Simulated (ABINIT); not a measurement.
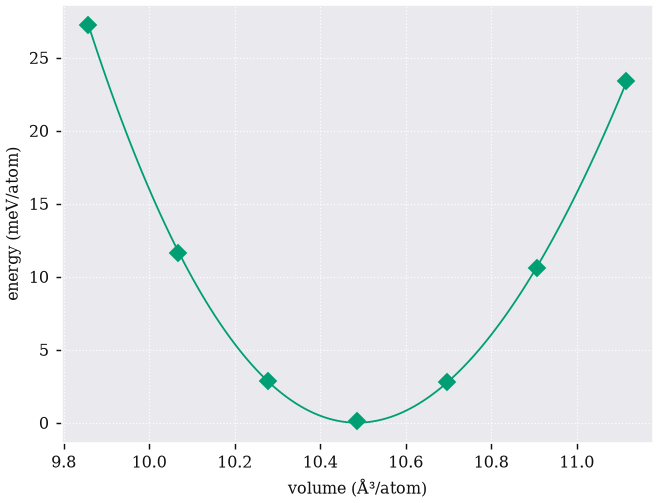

Plotted: energy against volume for SiC, space group P6_3mc (No. 186).

Starting cell:
```yaml
crystal:
  lattice:
    - [3.09500, 0.00000, 0.00000]
    - [-1.54750, 2.68035, 0.00000]
    - [0.00000, 0.00000, 15.17000]
  atoms:
    - { symbol: Si, position: [0.66667, 0.33333, 0.45830] }
    - { symbol: Si, position: [0.33333, 0.66667, 0.95830] }
    - { symbol: Si, position: [0.66667, 0.33333, 0.79170] }
    - { symbol: Si, position: [0.33333, 0.66667, 0.29170] }
    - { symbol: Si, position: [0.00000, 0.00000, 0.62500] }
    - { symbol: Si, position: [0.00000, 0.00000, 0.12500] }
    - { symbol: C, position: [0.66667, 0.33333, 0.33330] }
    - { symbol: C, position: [0.33333, 0.66667, 0.83330] }
    - { symbol: C, position: [0.66667, 0.33333, 0.66670] }
    - { symbol: C, position: [0.33333, 0.66667, 0.16670] }
    - { symbol: C, position: [0.00000, 0.00000, 0.50000] }
    - { symbol: C, position: [0.00000, 0.00000, 0.00000] }
```

Computed with ABINIT 10.8.3: plane-wave DFT, no spin polarisation; energies at scaled volumes of the given cell, shape and fractions fixed, counted from the fit's minimum, third-order Birch-Murnaghan fit. Level: PBE.

```tsv
setting	value
k mesh	10×10×2
occupations	Fermi–Dirac
smearing width	0.05 eV
potentials	JTH PAW PBE v2.0
wave cutoff	517 eV
program settings	ecut fine grid 1034.03 eV
```

From this curve and the settings, what does the calculation give for the pressure at the same points?

The pressure falls from 14.48 GPa at volume 9.86 Å³/atom to −11.29 GPa at 11.12 Å³/atom, and changes sign near 10.47 Å³/atom.

| volume (Å³/atom) | pressure (GPa) |
| --- | --- |
| 9.86 | 14.48 |
| 10.07 | 9.07 |
| 10.28 | 4.16 |
| 10.49 | −0.28 |
| 10.70 | −4.30 |
| 10.91 | −7.96 |
| 11.12 | −11.29 |

Caveats: pressures at fixed basis lie under the slope of the energies; shape and atomic fractions are frozen while scaling, which makes layered, chain and framework solids too stiff.

The PBE equation of state behind this (12 atoms in its input) took 14 min of wall time on one thread of AMD EPYC 7R43 (Zen 3). The command was `abinit run.abi > log 2>&1`. The host was shared with other jobs.
